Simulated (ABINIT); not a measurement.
# Band structure of AlGaN₂

AlGaN₂ (space group P3m1, No. 156), with a = 3.145 Å and c = 5.097 Å. These bands were computed with LDA in ABINIT (a plane-wave cutoff of 980 eV). Dots are the computed points. Zero is the top of the valence band.

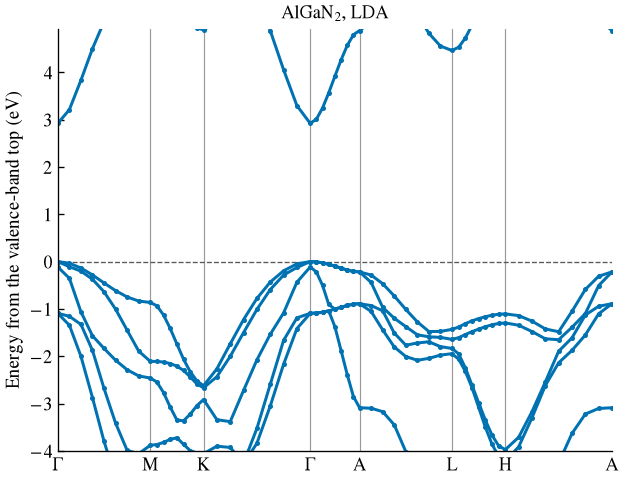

Both band edges lie at Γ on this path. The smallest gap on the path, 2.92 eV, is a vertical one to within 0.01 eV. Gaps from LDA tend to fall short of measured ones, often by a third or more. The run says nothing on whether this crystal structure is the stable one.

Wall times in the study that this comes from, which may hold more runs than are used here (ABINIT, LDA, AlGaN2, 4 atoms, cutoff 36 Ha), all on 4 MPI ranks of Arm Neoverse V1, shared host:

| run | k-mesh | wall time |
| --- | --- | --- |
| SCF | 6×6×4 | 18 s |
| bands | – | 25 s |

Each time is that of one step. Some steps read the files of earlier runs, which need not all be listed here.
